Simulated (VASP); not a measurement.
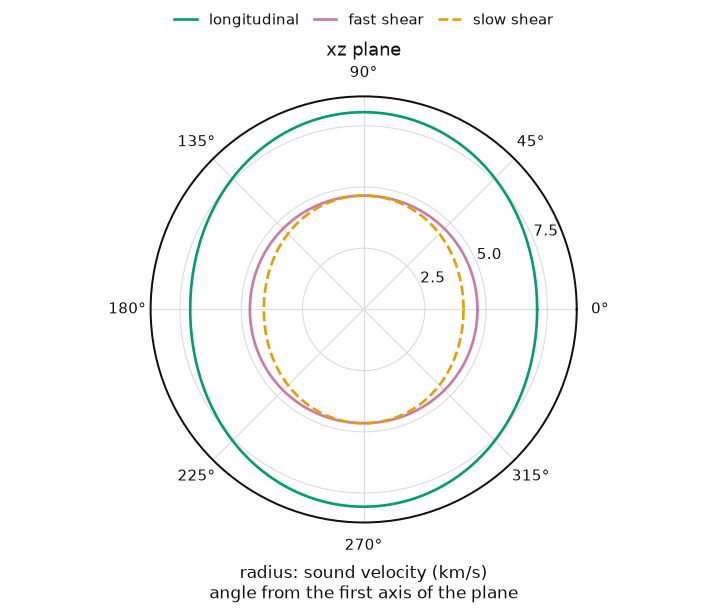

Sound velocities against the direction of travel in the xz plane, from the elastic constants and the density for WC, space group P-6m2 (No. 187).

Along x the longitudinal wave runs at 7.08 km/s and the transverse ones at 4.65 and 4.08 km/s; along y the longitudinal wave runs at 7.08 km/s and the transverse ones at 4.65 and 4.08 km/s; along z the longitudinal wave runs at 8.06 km/s and the transverse ones at 4.65 and 4.65 km/s; along x + y they run at 7.08, 4.65 and 4.08 km/s (density 16.1 g/cm³). Over all directions E runs from 695 to 959 GPa, a ratio of 1.38. E is 695 GPa along x, 695 GPa along y and 959 GPa along z, and 768 GPa along the body diagonal x + y + z. The Hill averages are K = 450 GPa and G = 319 GPa; K/G = 1.41.

Calculation (VASP 6.6.1): plane-wave DFT, no spin polarisation; elastic constants in Voigt order on the axes of the given cell. Level: LDA.

- k mesh: 9×9×8
- occupations: Gaussian
- smearing width: 0.1 eV
- potentials: VASP PAW LDA potentials, recommended
- wave cutoff: 350 eV

Structure:
```
CELL_PARAMETERS angstrom
2.88243 0.00000 0.00000
-1.44121 2.49626 0.00000
0.00000 0.00000 2.80962
ATOMIC_POSITIONS crystal
W 0.00000 0.00000 0.00000
C 0.66667 0.33333 0.50000
```

Timing: the LDA single point behind this (2 atoms in its input) took 4.6 min on one MPI rank of Intel Xeon Platinum 8259CL (Skylake/Cascade Lake). Command: `mpirun -np 1 vasp_std > vasp.out`. The host was shared with other jobs.
